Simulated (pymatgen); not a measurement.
# Which form of Ti₃Al?

Ti₃Al is shown here in two structures: hexagonal P6̄m2 with a = 2.928 Å and c = 9.226 Å, and cubic Fm3̄m with a = 6.464 Å; both cells were computed by DFT. Both patterns are computed, not measured: kinematic X-ray intensities for Cu Kα₁ radiation (1.5406 Å) from 0° to 80°, with B factors of 0.6 to 1.0 Å² and neutral spherical atoms. Lines under 1 % of the strongest are left out.

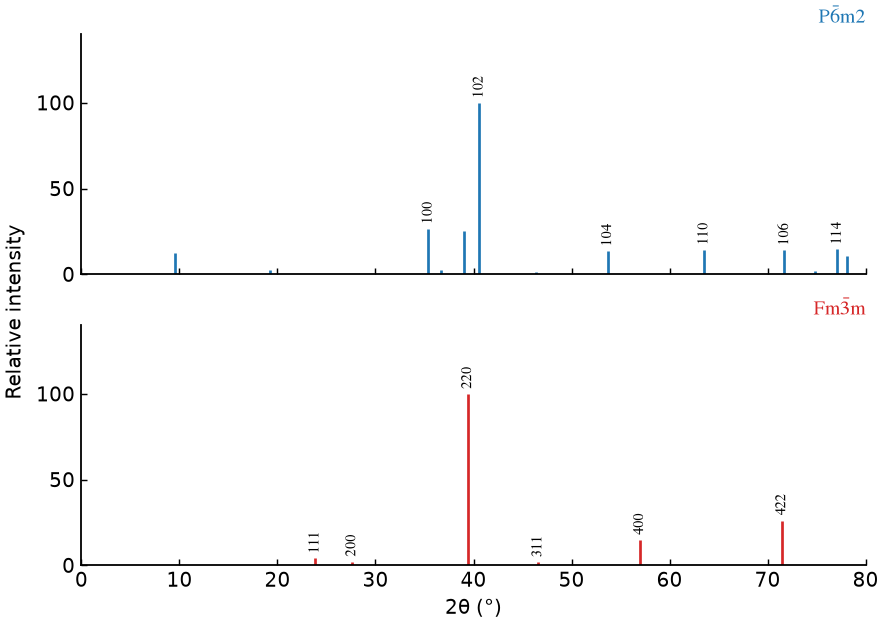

A line at 40.57° (100 %) points to P6̄m2: Fm3̄m has none within 0.6° of it. The P6̄m2 form takes 17.1 Å³ an atom, the Fm3̄m form 16.9 Å³. The simulation doesn't tell which of the two is stable.

Run times and hardware (pymatgen, X-ray powder pattern, Ti3Al): 2 runs, 1.1 to 1.6 s each, on 1 thread of Intel Xeon 6975P-C (Granite Rapids), shared host.
